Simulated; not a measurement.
## CdAu: 7 runs along one coordinate

System: CdAu (P4mm, 2 atoms in the cell).
Method: DFT r2SCAN, scalar-relativistic, plane waves, PAW, no spin polarisation.

The 7 runs differ only in the geometry, by a shift of atoms along one path in a fixed cell. The shift s is measured from run 4: Au2 moves along the Cartesian direction (0.00, −1.00, 0.00). The structure derives from an entry of the Crystallography Open Database.

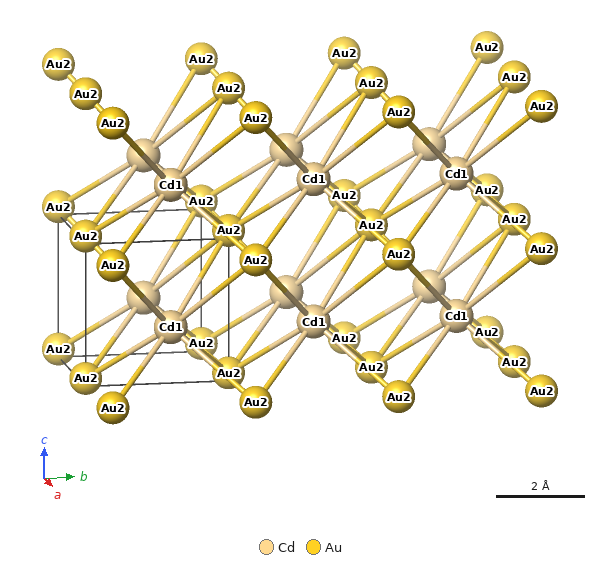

Figure 1. The structure of run 4 (ball-and-stick view of the cell of the calculation, set on other vectors, repeated 2 × 3 × 2, seen slightly off an axis; atoms are numbered from 1 in the order of the input). An atom can appear more than once, as a periodic image.

**Input of run 4**
```yaml
crystal:
  lattice:
    - [3.34, 0.0, 0.0]
    - [0.0, 3.34, 0.0]
    - [0.0, 0.0, 3.34]
  atoms:
    - { symbol: Cd, position: [0.5, 0.5, 0.5] }
    - { symbol: Au, position: [0.0, 0.0561377246, 0.0] }
basis:
  ecutwfc: 500
kpoints:
  mp_grid: { grid: [14, 14, 14] }
hamiltonian:
  xc: r2scan
scf:
  occupations: { method: gaussian, width: 0.15 }
output:
  forces: true
  stress: true
  eigenvalues: true
```

Command:
```bash
dft run input.yaml --threads 1 --pin off --max-ram 2560MiB --backend cpu --events-out ev --progress --plain --runs-dir out
```

Lattice vectors (Å) and fractional positions of run 4:
```
   3.340000    0.000000    0.000000
   0.000000    3.340000    0.000000
   0.000000    0.000000    3.340000
Cd  0.500000  0.500000  0.500000
Au  0.000000  0.056138  0.000000
```

Run 3 differs from it as follows:
```diff
-    - { symbol: Au, position: [0.0, 0.0561377246, 0.0] }
+    - { symbol: Au, position: [0.0, 0.0935628743, 0.0] }
```

**Results, with one run withheld**

| run | shift s of Au2 (Å) | free energy per atom, from the lowest run given (meV) | pressure (GPa) | force along the path (eV/Å) |
| --- | --- | --- | --- | --- |
| 1 | −0.2500 | 167.30 | 9.26 | 1.549 |
| 2 | −0.1875 | 122.23 | 7.20 | 1.334 |
| 3 | −0.1250 | ? | ? | ? |
| 4 | 0.0000 | 28.09 | 2.74 | 0.673 |
| 5 | 0.0625 | 10.55 | 1.88 | 0.450 |
| 6 | 0.1250 | 0.00 | 1.37 | 0.225 |
| 7 | 0.4375 | 52.57 | 3.92 | −0.894 |

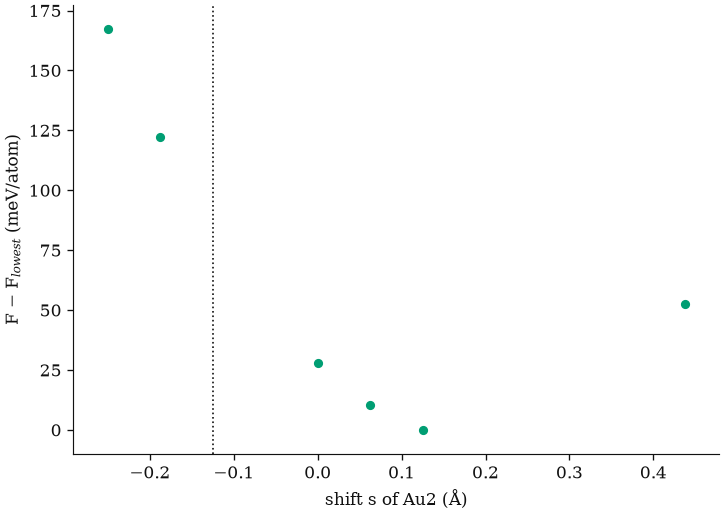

Figure 2. Free energy per atom of the runs given; the dotted line marks run 3.

Fit the runs given and predict run 3.

A cubic polynomial in the coordinate, fitted to the 6 runs given, misses them by at most 0.02 meV per atom. With x = s − 0.0312, it reads F = 18.477 − 280.75 x + 889.43 x² + 19.936 x³ (meV per atom). At run 3 it gives 83.95 meV per atom, and the run itself gives 83.97. The slope of the fit gives a force −dF/ds of 1.114 eV/Å along the path (summed over the atoms that move), and the printed forces give 1.115 eV/Å. The fit has its minimum at s = 0.1882 Å.

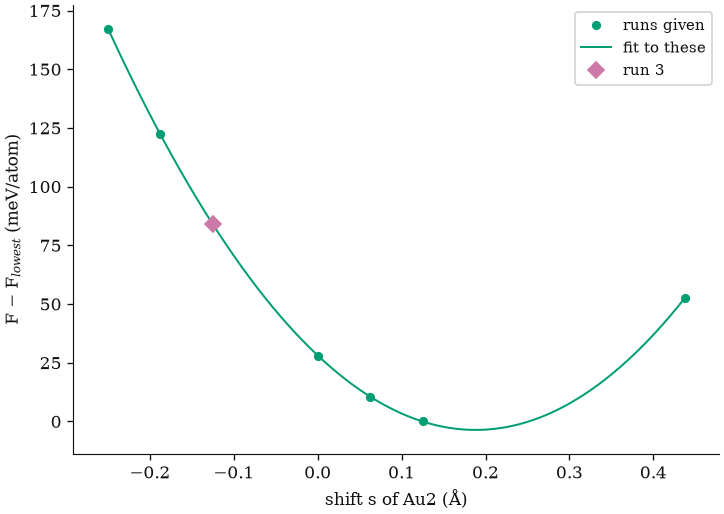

Figure 3. The fit and the withheld run.

**Output, shortened to warnings, some set-up lines, iterations and results (run 3)**
```
Basis set: ecut = 500 eV, 949 PW (Γ), exchange–correlation on 100×100×100 points (64 copies of the dense FFT grid, shifted against one another)
Symmetry: 8 space group operations
k-points: 288 of 2744 (time reversal used)
Initial density: superposition of atomic densities (neutral atoms: chi_scale 0, normalization atom), corrected by the library's trained network
[...]
SCF iter   1: F=—  HF=-21431.934008 eV  |F-HF|=—  |Δ(HF+E_count)|=         —  Δρ=1.22e-2  dr2=6.64e-2  dr2_τ=1.89e-2  ethr=1.77e-3  ⟨swp⟩=5.1  Hψ=26507  notcnv=0
SCF iter   2: F=—  HF=-21431.926519 eV  |F-HF|=—  |Δ(HF+E_count)|=   7.49e-3  Δρ=5.43e-3  dr2=1.22e-2  dr2_τ=1.55e-3  ethr=1.70e-4  ⟨swp⟩=1.6  Hψ=9503  notcnv=0
SCF iter   3: F=—  HF=-21431.926340 eV  |F-HF|=—  |Δ(HF+E_count)|=   1.79e-4  Δρ=1.90e-3  dr2=1.20e-3  dr2_τ=8.54e-5  ethr=3.14e-5  ⟨swp⟩=2.0  Hψ=8378  notcnv=0
SCF iter   4: F=—  HF=-21431.926743 eV  |F-HF|=—  |Δ(HF+E_count)|=   4.03e-4  Δρ=4.86e-4  dr2=6.20e-5  dr2_τ=6.29e-6  ethr=3.08e-6  ⟨swp⟩=2.0  Hψ=12418  notcnv=0
SCF iter   5: F=—  HF=-21431.926818 eV  |F-HF|=—  |Δ(HF+E_count)|=   7.52e-5  Δρ=1.46e-4  dr2=1.15e-5  dr2_τ=4.98e-7  ethr=1.59e-7  ⟨swp⟩=2.1  Hψ=10250  notcnv=0
SCF iter   6: F=—  HF=-21431.926825 eV  |F-HF|=—  |Δ(HF+E_count)|=   6.74e-6  Δρ=5.21e-5  dr2=6.59e-7  dr2_τ=4.12e-8  ethr=2.94e-8  ⟨swp⟩=2.0  Hψ=10085  notcnv=0
SCF iter   7: F=—  HF=-21431.926825 eV  |F-HF|=—  |Δ(HF+E_count)|=   4.63e-7  Δρ=1.90e-5  dr2=1.50e-7  dr2_τ=1.14e-8  ethr=2.56e-10  ⟨swp⟩=7.1  Hψ=30579  notcnv=0
SCF iter   8: F=-21431.926825 eV  HF=-21431.926825 eV  |F-HF|=6.41e-9  |Δ(HF+E_count)|=   5.80e-8  Δρ=4.39e-6  dr2=6.68e-9  dr2_τ=3.24e-10  ethr=2.56e-10  ⟨swp⟩=4.0  Hψ=22474 …
SCF 1 converged in 8 iterations: F = -21431.926825 eV  dr2 = 6.68e-9
SCF converged after 8 iterations
Free energy (F): -21431.926825 eV
Harris-Foulkes:  -21431.926825 eV  (|F-HF|=6.41e-9)
Internal energy: -21431.920982 eV  (E = F + TS)
E sigma→0 (E₀):  -21431.923904 eV
Entropy (-TS):   -0.005843 eV (-2.922 meV/atom)
Fermi energy:    18.057551 eV
--- Per-component energies (eV) ---
  E_band       = -630.440748
  E_kinetic    = 1112.794295
  E_local      = -4578.327466  (includes V_loc(G=0)·N_el)
  E_nonlocal   = 108.239602
  E_hartree    = 2089.113894
  E_xc         = -388.066813
  E_vxc        = -555.311890  (∫ρ·V_xc dr)
  E_paw        = -13835.985658  (= ΣΔE_a)
  E_vpaw       = -934.665223  (= ΣTr[D̂ρ^β])
  E_aug_tail   = 0.000763  (compensation charges beyond the density's cutoff)
  E_vtau       = 38.599987  (kinetic-family band-sum trace: ∫τ·v_τ [+ j·A + Jᵃ·Aᵃ] dr)
  E_ewald      = -5938.948504
  E_core_change = -0.741094  (= ΣΔE_core)
  E_smearing   = -0.005843  (= −TS)
  E_closure    = 0.000000  (closes the sum)
  Σ components = -21431.926825   (vs F -21431.926825, Δ=0.00e0)
--- Forces (eV/Å), atoms counted from 1 ---
  atom   1  Cd     0.00000000     1.11475555     0.00000000
  atom   2  Au     0.00000000    -1.11478598     0.00000000
  max |Σ_I F_I| component: 3.04e-5 eV/Å
--- Stress (GPa, compression-positive) ---
        6.761027       0.000000       0.000000
        0.000000       2.713575       0.000000
        0.000000       0.000000       6.761027
  P = ⅓ Tr σ = 5.4119 GPa (54.119 kbar)
```

Notes: Spin–orbit coupling is left out, which matters for Au.

Cost: 7 timed runs behind this (r2SCAN single point; inputs of 2 atoms) took 26 to 47 s of wall time each (median 29 s), on one thread of virtual AMD Turin (Zen 5). The hosts were shared with other jobs. The program was a development build.
